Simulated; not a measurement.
# ZnS (Wurtzite-2H, P6_3mc): optical mode 4 E1 against strain, fitted and tested on a withheld row

The database entry behind the starting cell differs from later determinations by our own check (about 0.4 % short), so it need not match the best structure at ambient conditions.

System: ZnS (Wurtzite-2H, P6_3mc), 2 S and 2 Zn in the cell. From the study “ZnS (Wurtzite-2H, P6_3mc) under uniaxial strain along c”.

Method: DFT LDA, scalar-relativistic, plane waves, PAW; PAW set soft_1. Settings shared by all rows: cutoff 420 eV. These are harmonic frequencies at zero temperature: anharmonic shifts, linewidths and thermal expansion are left out. The PAW files were made for PBE; the program adapts parts of them to the functional of the run, but their partial waves stay those of PBE, an approximation that was not tested in this session. Only the zone centre was solved, so an instability at another wavevector cannot show here.

Without the LO-TO term; optical modes are counted from below at rest and tracked from member to member by their patterns, and modes that stay within 0.3 cm⁻¹ of each other stand once; labels, where given, are those at rest; the edges not held and the atoms are relaxed in each cell.

The table, with one value held back:

| strain (%) | optical mode 4 E1 (cm⁻¹) |
| --- | --- |
| -4 | ? |
| -3 | 299.04 |
| -2 | 297.29 |
| -1 | 295.44 |
| 0 | 293.46 |
| 1 | 291.45 |
| 2 | 289.44 |
| 3 | 287.40 |
| 4 | 285.40 |

Choose a law, fit it, and give the withheld optical mode 4 E1 (strain = -4 %).

**Law.** A mode that keeps its pattern shifts smoothly with strain, linearly at first; a cubic holds the slope and its change. In symbols, ω = c0 + c1 x + c2 x² + c3 x³, x in %, with optical mode 4 E1 in cm⁻¹.

**Fit.** Least squares on 8 rows gives c0 = 293.471, c1 = -1.9861, c2 = -0.027933 and c3 = 0.0050505.

| strain (%) | computed | fit | computed − fit |
| --- | --- | --- | --- |
| -3 | 299.04 | 299.042 | -0.002 |
| -2 | 297.29 | 297.291 | -0.001 |
| -1 | 295.44 | 295.424 | 0.016 |
| 0 | 293.46 | 293.471 | -0.011 |
| 1 | 291.45 | 291.462 | -0.012 |
| 2 | 289.44 | 289.427 | 0.013 |
| 3 | 287.40 | 287.398 | 0.002 |
| 4 | 285.40 | 285.403 | -0.003 |

At zero strain the mode shifts by -1.99 cm⁻¹, or -0.677 %, for each percent of strain.

**Prediction.** At strain = -4 % the law predicts 300.645 cm⁻¹. The computed value is 300.67 cm⁻¹, 0.025 above the prediction (under 0.1 % of it). The row lies beyond the fitted rows, so this is an extrapolation. The miss is 2.7 times the rms residual of the fit, 0.009.

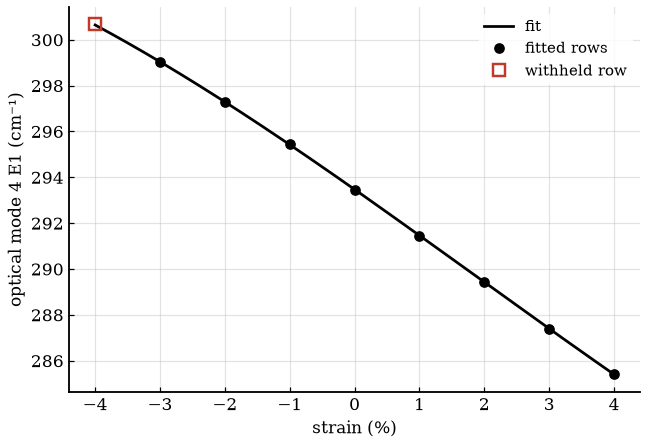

The rows, the fitted law and the withheld row.

Measured cost of this study's runs, whether or not they are used above (LDA, ZnS, 4 atoms, cutoff 420 eV), all on 4 threads of Arm Neoverse V2, shared host:

| run | k-mesh | runs | wall time |
| --- | --- | --- | --- |
| cell relaxation | 9×9×6 | 1 | 15 s |
| cell relaxation | 12×12×8 | 9 | 11 to 51 s each |
| DFPT phonons | 12×12×8 | 9 | 2.4 to 2.9 min each |

[Hosts, paths, dates, database ids (printed as entryN), source tags and the programs' standing remarks are cut or masked in the printed files.]
